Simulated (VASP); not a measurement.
# Electron bands of Hf

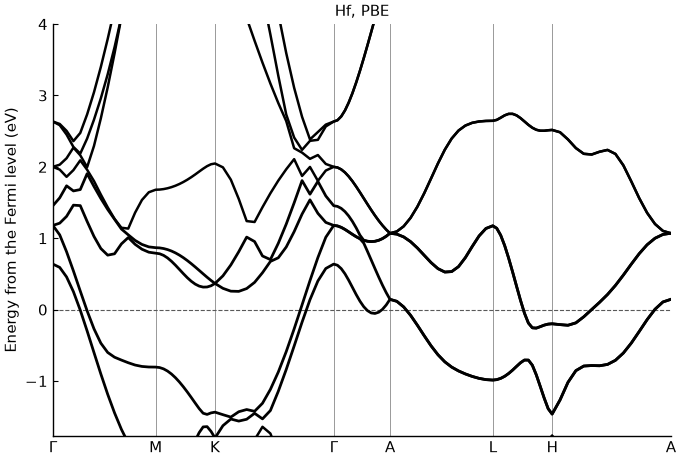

Hafnium (Hf) (space group P6₃/mmc, No. 194), a = 3.197 Å and c = 5.058 Å. The plot shows bands computed with PBE in VASP (14 × 14 × 8 k-points). Zero is the Fermi level.

Four bands cross the Fermi level on these lines, so there is no gap. The lowest of them runs from −2.23 eV at M to 0.64 eV at Γ. Another, higher up, runs from −1.51 eV between K and Γ (about 13 % of the way from K) to 1.18 eV at Γ. Spin–orbit coupling is left out; with Hf in the crystal it would split and shift some of these bands, gaps included.

The run (VASP, SCF and bands, PBE, Hf, 2 atoms, k-mesh 14×14×8, cutoff 400 eV) took 55 s on 2 MPI ranks of AMD EPYC 7R43 (Zen 3), shared host.
